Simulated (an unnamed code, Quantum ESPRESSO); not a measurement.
# H (Cmcm): third-order response

Aim: Raman and infrared lines of H (Cmcm).

Method: DFT LDA, scalar-relativistic, plane waves, PseudoDojo norm-conserving pseudopotentials, in Quantum ESPRESSO 8.0 development, patched.

## (1) The starting structure

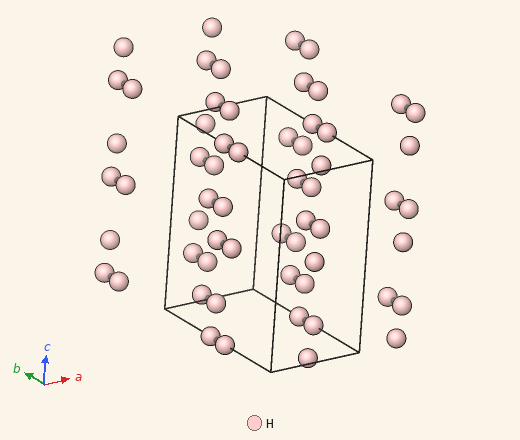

The starting structure, seen slightly off an axis (hydrogen pink). 2×2×1 cells are drawn. This picture shows the conventional cell, with its axes. Bonds to atoms that aren't drawn are left out. Some periodic images of atoms are drawn too.

## (2) A probe with smearing

A cheap run with smearing and empty bands tells whether the crystal has a gap, which decides between fixed occupations and smearing later on.

probe.in reads:

```
 &control
    calculation='scf',
    prefix='x',
    outdir='./tmp',
    pseudo_dir='./pseudo',
    tprnfor=.true.,
    tstress=.true.,
    verbosity='high',
 /
 &system
    ibrav=0,
    nat=4,
    ntyp=1,
    ecutwfc=62.0,
    occupations='smearing',
    smearing='gaussian',
    degauss=0.01,
 /
 &electrons
    conv_thr=1.0d-07,
    mixing_beta=0.7,
    electron_maxstep=100,
 /
ATOMIC_SPECIES
 H       1.0080  H.upf
CELL_PARAMETERS angstrom
     1.648531860   -2.731688230    0.000000000
     1.648531860    2.731688230    0.000000000
     0.000000000    0.000000000    6.313768620
ATOMIC_POSITIONS crystal
 H      0.567808500   0.432191500   0.999514950
 H      0.432191500   0.567808500   0.000485050
 H      0.432191500   0.567808500   0.499514950
 H      0.567808500   0.432191500   0.500485050
K_POINTS automatic
 6 6 4 0 0 0
```

On the command line:

```bash
$ OMP_NUM_THREADS=1 mpirun -n 4 pw.x -nk 4 -in probe.in > probe.out
```

What it wrote:

```text
[banners, grids, parts of the stress and lines that vanish by symmetry left out]
Program PWSCF v.8.0dev
     Message from routine setup:
     using ibrav=0 with symmetry is DISCOURAGED, use correct ibrav instead
[...]
kinetic-energy cutoff     =      62.0000  Ry
     charge density cutoff     =     248.0000  Ry
     scf convergence threshold =      1.0E-07
[...]
Exchange-correlation= SLA-PW-NOGX-NOGC
                           (   1   4   0   0   0   0   0)
[...]
8 Sym. Ops., with inversion, found ( 4 have fractional translation)
[...]
(     0          1          0      )
                  (     0          0          1      )
[...]
( -0.0000000  1.0000000  0.0000000 )
                  (  0.0000000  0.0000000  1.0000000 )
[...]
(     0         -1          0      )       ( -0.0000000 )
[...]
(     0          0          1      )
[...]
(  0.0000000  1.0000000  0.0000000 )
                  (  0.0000000  0.0000000  1.0000000 )
[...]
number of k points=    39  Gaussian smearing, width (Ry)=  0.0100
[...]
End of self-consistent calculation
[...]
the Fermi energy is    -6.3182 ev
!    total energy              =      -4.55706627 Ry
[...]
convergence has been achieved in   5 iterations
[...]
atom    1 type  1   force =    -0.00000000   -0.03618694   -0.00030692
     atom    2 type  1   force =     0.00000000    0.03618694    0.00030692
     atom    3 type  1   force =     0.00000000    0.03618694   -0.00030692
     atom    4 type  1   force =    -0.00000000   -0.03618694    0.00030692
[...]
Total force =     0.072376     Total SCF correction =     0.000000
[...]
total   stress  (Ry/bohr**3)                   (kbar)     P=        7.19
[...]
XML data file, charge density, pseudopotentials, collected wavefunctions

   JOB DONE.
```

The job ended after 1.9 s (4 MPI ranks of Arm Neoverse V2, shared host).

Read from the output:

```yaml
volume_per_atom: 14.22 Å³
pressure: 0.7193 GPa
gap_on_the_k_mesh: 7.817 eV
```

A gap of 7.8 eV opens on this mesh, so the crystal is taken as an insulator; the start stands at 0.72 GPa.

## (3) Relaxing the cell and atoms

Frequencies change by per cents with a per cent of volume, so the structure is first brought to rest at this level of theory.

relax.in reads:

```
 &control
    calculation='vc-relax',
    prefix='x',
    outdir='./tmp',
    pseudo_dir='./pseudo',
    tprnfor=.true.,
    tstress=.true.,
    forc_conv_thr=2.0d-05,
    etot_conv_thr=1.0d-07,
    nstep=40,
 /
 &system
    ibrav=0,
    nat=4,
    ntyp=1,
    ecutwfc=62.0,
    occupations='fixed',
    nbnd=4,
 /
 &electrons
    conv_thr=1.0d-11,
    mixing_beta=0.7,
    electron_maxstep=100,
 /
 &ions
 /
 &cell
    press_conv_thr=0.2,
 /
ATOMIC_SPECIES
 H       1.0080  H.upf
CELL_PARAMETERS angstrom
     1.648531860   -2.731688230    0.000000000
     1.648531860    2.731688230    0.000000000
     0.000000000    0.000000000    6.313768620
ATOMIC_POSITIONS crystal
 H      0.567808500   0.432191500   0.999514950
 H      0.432191500   0.567808500   0.000485050
 H      0.432191500   0.567808500   0.499514950
 H      0.567808500   0.432191500   0.500485050
K_POINTS automatic
 8 8 4 0 0 0
```

On the command line:

```bash
$ OMP_NUM_THREADS=1 mpirun -n 4 pw.x -nk 4 -in relax.in > relax.out
```

What it wrote:

```text
[banners, grids, parts of the stress and lines that vanish by symmetry left out]
[banner, memory and clock lines left out]
Program PWSCF v.8.0dev

[...]
kinetic-energy cutoff     =      62.0000  Ry
     charge density cutoff     =     248.0000  Ry
     scf convergence threshold =      1.0E-11
[...]
energy convergence thresh.=      1.0E-07
     force convergence thresh. =      2.0E-05
     press convergence thresh. =      2.0E-01
     Exchange-correlation= SLA-PW-NOGX-NOGC
                           (   1   4   0   0   0   0   0)
[...]
8 Sym. Ops., with inversion, found ( 4 have fractional translation)
[...]
number of k points=    63
[...]
End of self-consistent calculation
[...]
highest occupied, lowest unoccupied level (ev):    -8.2935   -0.4847
!    total energy              =      -4.55706740 Ry
[...]
convergence has been achieved in   7 iterations
[...]
atom    1 type  1   force =     0.00000000   -0.03619495   -0.00030706
     atom    2 type  1   force =    -0.00000000    0.03619495    0.00030706
     atom    3 type  1   force =    -0.00000000    0.03619495   -0.00030706
     atom    4 type  1   force =     0.00000000   -0.03619495    0.00030706
     Total force =     0.072392     Total SCF correction =     0.000000
[...]
total   stress  (Ry/bohr**3)                   (kbar)     P=        7.19
[...]
number of bfgs steps    =   0
[...]
CELL_PARAMETERS (angstrom)
[...]
ATOMIC_POSITIONS (crystal)
H                0.5713143065        0.4286856935        0.9994892139
H                0.4286856935        0.5713143065        0.0005107861
H                0.4286856935        0.5713143065        0.4994892139
H                0.5713143065        0.4286856935        0.5005107861
[...]
New effective cutoffs (rho, wfc):  248.12   62.10
[...]
End of self-consistent calculation
[...]
highest occupied, lowest unoccupied level (ev):    -8.0313   -0.7466
!    total energy              =      -4.55826487 Ry
[...]
convergence has been achieved in   6 iterations
[...]
atom    1 type  1   force =     0.00000000    0.01785767    0.00013876
     atom    2 type  1   force =    -0.00000000   -0.01785767   -0.00013876
     atom    3 type  1   force =    -0.00000000   -0.01785767    0.00013876
     atom    4 type  1   force =     0.00000000    0.01785767   -0.00013876
     Total force =     0.035716     Total SCF correction =     0.000000
[...]
highest occupied, lowest unoccupied level (ev):    -6.5606   -0.3291
!    total energy              =      -4.56298250 Ry
[...]
convergence has been achieved in   4 iterations
[...]
Total force =     0.000057     Total SCF correction =     0.000000
[...]
total   stress  (Ry/bohr**3)                   (kbar)     P=        0.01
[...]
number of bfgs steps    =  36
[...]
highest occupied, lowest unoccupied level (ev):    -6.5593   -0.3301
!    total energy              =      -4.56298257 Ry
[...]
convergence has been achieved in   4 iterations
[...]
atom    1 type  1   force =    -0.00000000    0.00001376   -0.00002837
     atom    2 type  1   force =     0.00000000   -0.00001376    0.00002837
     atom    3 type  1   force =     0.00000000   -0.00001376   -0.00002837
     atom    4 type  1   force =    -0.00000000    0.00001376    0.00002837
     Total force =     0.000063     Total SCF correction =     0.000000
[...]
total   stress  (Ry/bohr**3)                   (kbar)     P=        0.02
[...]
number of bfgs steps    =  37
[...]
End of self-consistent calculation
[...]
highest occupied, lowest unoccupied level (ev):    -6.5575   -0.3313
!    total energy              =      -4.56298270 Ry
[...]
convergence has been achieved in   4 iterations
[...]
atom    1 type  1   force =    -0.00000000    0.00002015   -0.00003193
     atom    2 type  1   force =     0.00000000   -0.00002015    0.00003193
[...]
Total force =     0.000076     Total SCF correction =     0.000000
[...]
total   stress  (Ry/bohr**3)                   (kbar)     P=        0.02
[...]
number of bfgs steps    =  38
[...]
CELL_PARAMETERS (angstrom)
[...]
ATOMIC_POSITIONS (crystal)
[...]
New effective cutoffs (rho, wfc):  340.37   85.46
[...]
End of self-consistent calculation
[...]
highest occupied, lowest unoccupied level (ev):    -6.5551   -0.3328
!    total energy              =      -4.56298290 Ry
[...]
convergence has been achieved in   5 iterations
[...]
atom    3 type  1   force =     0.00000000   -0.00003492   -0.00003709
     atom    4 type  1   force =    -0.00000000    0.00003492    0.00003709
     Total force =     0.000102     Total SCF correction =     0.000000
[...]
total   stress  (Ry/bohr**3)                   (kbar)     P=        0.03
[...]
number of bfgs steps    =  39
[...]
End of BFGS Geometry Optimization
[...]
CELL_PARAMETERS (angstrom)
[...]
ATOMIC_POSITIONS (crystal)
[...]
H                0.4173722540        0.5826277460        0.4980129876
H                0.5826277460        0.4173722540        0.5019870124
[...]
New effective cutoffs (rho, wfc):  340.30   85.43

     XML data file, charge density, pseudopotentials, collected wavefunctions
```

Elapsed: 42 s, on 4 MPI ranks.

The run stopped without converging: the relaxation ran out of steps.

## (4) Relaxation

The search is taken up again from its last cell, with wider thresholds.

relax.in reads:

```
 &control
    calculation='vc-relax',
    prefix='x',
    outdir='./tmp',
    pseudo_dir='./pseudo',
    tprnfor=.true.,
    tstress=.true.,
    forc_conv_thr=1.0d-04,
    etot_conv_thr=1.0d-06,
    nstep=40,
 /
 &system
    ibrav=0,
    nat=4,
    ntyp=1,
    ecutwfc=62.0,
    occupations='fixed',
    nbnd=4,
 /
 &electrons
    conv_thr=1.0d-11,
    mixing_beta=0.7,
    electron_maxstep=100,
 /
 &ions
 /
 &cell
    press_conv_thr=0.5,
 /
ATOMIC_SPECIES
 H       1.0080  H.upf
CELL_PARAMETERS angstrom
     1.432178029   -2.325837615    0.000000000
     1.432178029    2.325837615    0.000000000
     0.000000000    0.000000000    5.587229834
ATOMIC_POSITIONS crystal
 H      0.582627746   0.417372254   0.998012988
 H      0.417372254   0.582627746   0.001987012
 H      0.417372254   0.582627746   0.498012988
 H      0.582627746   0.417372254   0.501987012
K_POINTS automatic
 8 8 4 0 0 0
```

What it wrote:

```text
[banners, grids, parts of the stress and lines that vanish by symmetry left out]
[banner, memory and clock lines left out]
Program PWSCF v.8.0dev

[...]
kinetic-energy cutoff     =      62.0000  Ry
     charge density cutoff     =     248.0000  Ry
     scf convergence threshold =      1.0E-11
[...]
energy convergence thresh.=      1.0E-06
     force convergence thresh. =      1.0E-04
     press convergence thresh. =      5.0E-01
     Exchange-correlation= SLA-PW-NOGX-NOGC
                           (   1   4   0   0   0   0   0)
[...]
8 Sym. Ops., with inversion, found ( 4 have fractional translation)
[...]
number of k points=    63
[...]
c_bands: 2 eigenvalues not converged on the other pools
[...]
End of self-consistent calculation
[...]
highest occupied, lowest unoccupied level (ev):    -6.5505   -0.3345
!    total energy              =      -4.56253629 Ry
[...]
convergence has been achieved in   7 iterations
[...]
atom    1 type  1   force =     0.00000000   -0.00000807   -0.00004748
     atom    2 type  1   force =    -0.00000000    0.00000807    0.00004748
     atom    3 type  1   force =    -0.00000000    0.00000807   -0.00004748
     atom    4 type  1   force =    -0.00000000   -0.00000807    0.00004748
     Total force =     0.000096     Total SCF correction =     0.000000
[...]
total   stress  (Ry/bohr**3)                   (kbar)     P=       -1.66
[...]
number of bfgs steps    =   0
[...]
CELL_PARAMETERS (angstrom)
[...]
ATOMIC_POSITIONS (crystal)
H                0.5826286638        0.4173713362        0.9980084910
H                0.4173713362        0.5826286638        0.0019915090
H                0.4173713362        0.5826286638        0.4980084910
H                0.5826286638        0.4173713362        0.5019915090
[...]
New effective cutoffs (rho, wfc):  248.08   62.04
[...]
End of self-consistent calculation
[...]
highest occupied, lowest unoccupied level (ev):    -6.5482   -0.3330
!    total energy              =      -4.56253866 Ry
[...]
convergence has been achieved in   3 iterations
[...]
atom    1 type  1   force =     0.00000000   -0.00021450   -0.00005366
     atom    2 type  1   force =    -0.00000000    0.00021450    0.00005366
     atom    3 type  1   force =    -0.00000000    0.00021450   -0.00005366
     atom    4 type  1   force =     0.00000000   -0.00021450    0.00005366
     Total force =     0.000442     Total SCF correction =     0.000000
[...]
total   stress  (Ry/bohr**3)                   (kbar)     P=       -1.51
[...]
number of bfgs steps    =   1
[...]
WARNING: bfgs curvature condition failed, Theta= 0.867
[...]
CELL_PARAMETERS (angstrom)
[...]
ATOMIC_POSITIONS (crystal)
[...]
New effective cutoffs (rho, wfc):  248.30   62.10
[...]
End of self-consistent calculation
[...]
highest occupied, lowest unoccupied level (ev):    -6.5428   -0.3332
!    total energy              =      -4.56254209 Ry
[...]
convergence has been achieved in   4 iterations
[...]
atom    1 type  1   force =    -0.00000000   -0.00016412   -0.00005246
     atom    2 type  1   force =     0.00000000    0.00016412    0.00005246
     atom    3 type  1   force =    -0.00000000    0.00016412   -0.00005246
     atom    4 type  1   force =     0.00000000   -0.00016412    0.00005246
[...]
total   stress  (Ry/bohr**3)                   (kbar)     P=       -1.12
[...]
number of bfgs steps    =   5
[...]
highest occupied, lowest unoccupied level (ev):    -6.4800   -0.3331
!    total energy              =      -4.56257450 Ry
[...]
convergence has been achieved in   5 iterations
[...]
Total force =     0.000201     Total SCF correction =     0.000000
[...]
total   stress  (Ry/bohr**3)                   (kbar)     P=       -0.85
[...]
number of bfgs steps    =   6
[...]
highest occupied, lowest unoccupied level (ev):    -6.4403   -0.3332
!    total energy              =      -4.56258582 Ry
[...]
convergence has been achieved in   6 iterations
[...]
Total force =     0.000129     Total SCF correction =     0.000000
[...]
total   stress  (Ry/bohr**3)                   (kbar)     P=       -0.44
[...]
number of bfgs steps    =   7
[...]
New effective cutoffs (rho, wfc):  254.96   63.86
[...]
highest occupied, lowest unoccupied level (ev):    -6.3951   -0.3337
!    total energy              =      -4.56259019 Ry
[...]
convergence has been achieved in   6 iterations
[...]
Total force =     0.000125     Total SCF correction =     0.000000
[...]
total   stress  (Ry/bohr**3)                   (kbar)     P=        0.05
[...]
number of bfgs steps    =   8
[...]
CELL_PARAMETERS (angstrom)
[...]
ATOMIC_POSITIONS (crystal)
[...]
New effective cutoffs (rho, wfc):  254.92   63.85
[...]
End of self-consistent calculation
[...]
highest occupied, lowest unoccupied level (ev):    -6.3963   -0.3341
!    total energy              =      -4.56259024 Ry
[...]
convergence has been achieved in   4 iterations
[...]
atom    1 type  1   force =    -0.00000000    0.00003738   -0.00005491
     atom    2 type  1   force =     0.00000000   -0.00003738    0.00005491
     atom    3 type  1   force =     0.00000000   -0.00003738   -0.00005491
     atom    4 type  1   force =    -0.00000000    0.00003738    0.00005491
     Total force =     0.000133     Total SCF correction =     0.000000
[...]
total   stress  (Ry/bohr**3)                   (kbar)     P=        0.03
[...]
bfgs converged in  10 scf cycles and   9 bfgs steps
[...]
End of BFGS Geometry Optimization
     Final enthalpy           =      -4.5625902359 Ry
     File ./tmp/x.bfgs deleted, as requested
[...]
CELL_PARAMETERS (angstrom)
[...]
ATOMIC_POSITIONS (crystal)
[...]
H                0.4166756858        0.5833243142        0.4977570265
H                0.5833243142        0.4166756858        0.5022429735
[...]
Final scf calculation at the relaxed structure.
[...]
kinetic-energy cutoff     =      62.0000  Ry
     charge density cutoff     =     248.0000  Ry
     scf convergence threshold =      1.0E-13
[...]
press convergence thresh. =      5.0E-01
     Exchange-correlation= SLA-PW-NOGX-NOGC
                           (   1   4   0   0   0   0   0)
[...]
8 Sym. Ops., with inversion, found ( 4 have fractional translation)
[...]
number of k points=    63
[...]
c_bands: 2 eigenvalues not converged on the other pools
[...]
End of self-consistent calculation
[...]
highest occupied, lowest unoccupied level (ev):    -6.3959   -0.3340
!    total energy              =      -4.56248716 Ry
[...]
convergence has been achieved in   8 iterations
[...]
atom    1 type  1   force =     0.00000000    0.00000077   -0.00005583
     atom    2 type  1   force =     0.00000000   -0.00000077    0.00005583
     atom    3 type  1   force =    -0.00000000   -0.00000077   -0.00005583
     atom    4 type  1   force =     0.00000000    0.00000077    0.00005583
     Total force =     0.000112     Total SCF correction =     0.000000
[...]
total   stress  (Ry/bohr**3)                   (kbar)     P=       -0.28
[...]
XML data file, charge density, pseudopotentials, collected wavefunctions
```

The job ended after 9.1 s (4 MPI ranks; 36 s of CPU time).

The steps of the relaxation:

| step | energy less that of the first step (eV) | largest force (eV/Å) | pressure (GPa) | volume (Å³) |
| --- | --- | --- | --- | --- |
| 1 | 0.0000 | 0.0012 | -0.17 | 37.22 |
| 2 | 0.0000 | 0.0057 | -0.15 | 37.19 |
| 3 | -0.0001 | 0.0044 | -0.15 | 37.15 |
| 4 | -0.0001 | 0.0043 | -0.14 | 37.08 |
| 5 | -0.0002 | 0.0039 | -0.13 | 36.98 |
| 6 | -0.0004 | 0.0033 | -0.11 | 36.83 |
| 7 | -0.0005 | 0.0026 | -0.08 | 36.60 |
| 8 | -0.0007 | 0.0017 | -0.04 | 36.26 |
| 9 | -0.0007 | 0.0016 | 0.01 | 35.88 |
| 10 | -0.0007 | 0.0017 | 0.00 | 35.89 |
| 11 | 0.0007 | 0.0014 | -0.03 | 35.89 |

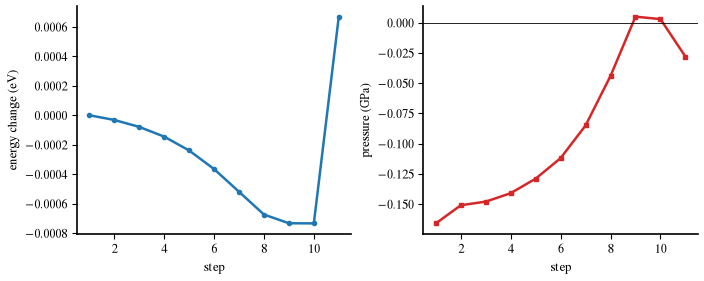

Energy and pressure along the relaxation.

| conventional cell, symmetrised | before | after | change |
| --- | --- | --- | --- |
| a (Å) | 2.864 | 2.822 | -1.5 % |
| b (Å) | 4.652 | 4.612 | -0.9 % |
| c (Å) | 5.587 | 5.515 | -1.3 % |
| volume (Å³/atom) | 9.31 | 8.97 | -3.6 % |

The last row of the table of steps is pw.x's closing run on a basis chosen anew for the final cell, so its energy can jump.

This step gave:

```
volume per atom   : 8.973 Å³
pressure          : -0.028 GPa
gap on the k-mesh : 6.062 eV
```

The volume changes by -3.6 % from the cell with which this run began.

## (5) Ground state

Perturbation theory inherits every error of the wavefunctions, so the threshold is set near the limit of the arithmetic. With a gap, occupations are fixed, which also allows the response to an electric field.

scf.in reads:

```
 &control
    calculation='scf',
    prefix='x',
    outdir='./tmp',
    pseudo_dir='./pseudo',
    tprnfor=.true.,
    tstress=.true.,
 /
 &system
    ibrav=0,
    nat=4,
    ntyp=1,
    ecutwfc=62.0,
    occupations='fixed',
    nbnd=4,
 /
 &electrons
    conv_thr=1.0d-12,
    mixing_beta=0.7,
    electron_maxstep=100,
 /
ATOMIC_SPECIES
 H       1.0080  H.upf
CELL_PARAMETERS angstrom
     1.411124965   -2.305989119    0.000000000
     1.411124965    2.305989119    0.000000000
     0.000000000    0.000000000    5.515272785
ATOMIC_POSITIONS crystal
 H      0.583324314   0.416675686   0.997757026
 H      0.416675686   0.583324314   0.002242974
 H      0.416675686   0.583324314   0.497757026
 H      0.583324314   0.416675686   0.502242974
K_POINTS automatic
 8 8 4 0 0 0
```

On the command line:

```bash
$ OMP_NUM_THREADS=1 mpirun -n 4 pw.x -nk 4 -in scf.in > scf.out
```

What it wrote:

```text
[banners, grids, parts of the stress and lines that vanish by symmetry left out]
[banner, memory and clock lines left out]
Program PWSCF v.8.0dev

[...]
kinetic-energy cutoff     =      62.0000  Ry
     charge density cutoff     =     248.0000  Ry
     scf convergence threshold =      1.0E-12
[...]
Exchange-correlation= SLA-PW-NOGX-NOGC
                           (   1   4   0   0   0   0   0)
[...]
8 Sym. Ops., with inversion, found ( 4 have fractional translation)
[...]
number of k points=    63
[...]
c_bands: 1 eigenvalues not converged on the other pools
[...]
End of self-consistent calculation
[...]
highest occupied, lowest unoccupied level (ev):    -6.3959   -0.3340
!    total energy              =      -4.56248716 Ry
[...]
convergence has been achieved in   8 iterations
[...]
atom    1 type  1   force =    -0.00000000    0.00000079   -0.00005583
     atom    2 type  1   force =    -0.00000000   -0.00000079    0.00005583
     atom    3 type  1   force =     0.00000000   -0.00000079   -0.00005583
     atom    4 type  1   force =    -0.00000000    0.00000079    0.00005583
     Total force =     0.000112     Total SCF correction =     0.000000
[...]
total   stress  (Ry/bohr**3)                   (kbar)     P=       -0.28
[...]
XML data file, charge density, pseudopotentials, collected wavefunctions
```

Elapsed: 1.8 s, on 4 MPI ranks.

The cell stands at -0.028 GPa, close enough for phonons.

[end of part 1 of 3]

[Host names and launcher messages were left out of these logs when they were recorded.]

[Logs are printed without paths, hosts, clocks, repeated set-up lines and the standing remarks that a program may print on its own settings, such as how far it seeks lower states.]

[Hosts, paths, dates, database ids (printed as entryN), source tags and the programs' standing remarks are cut or masked in the printed files.]
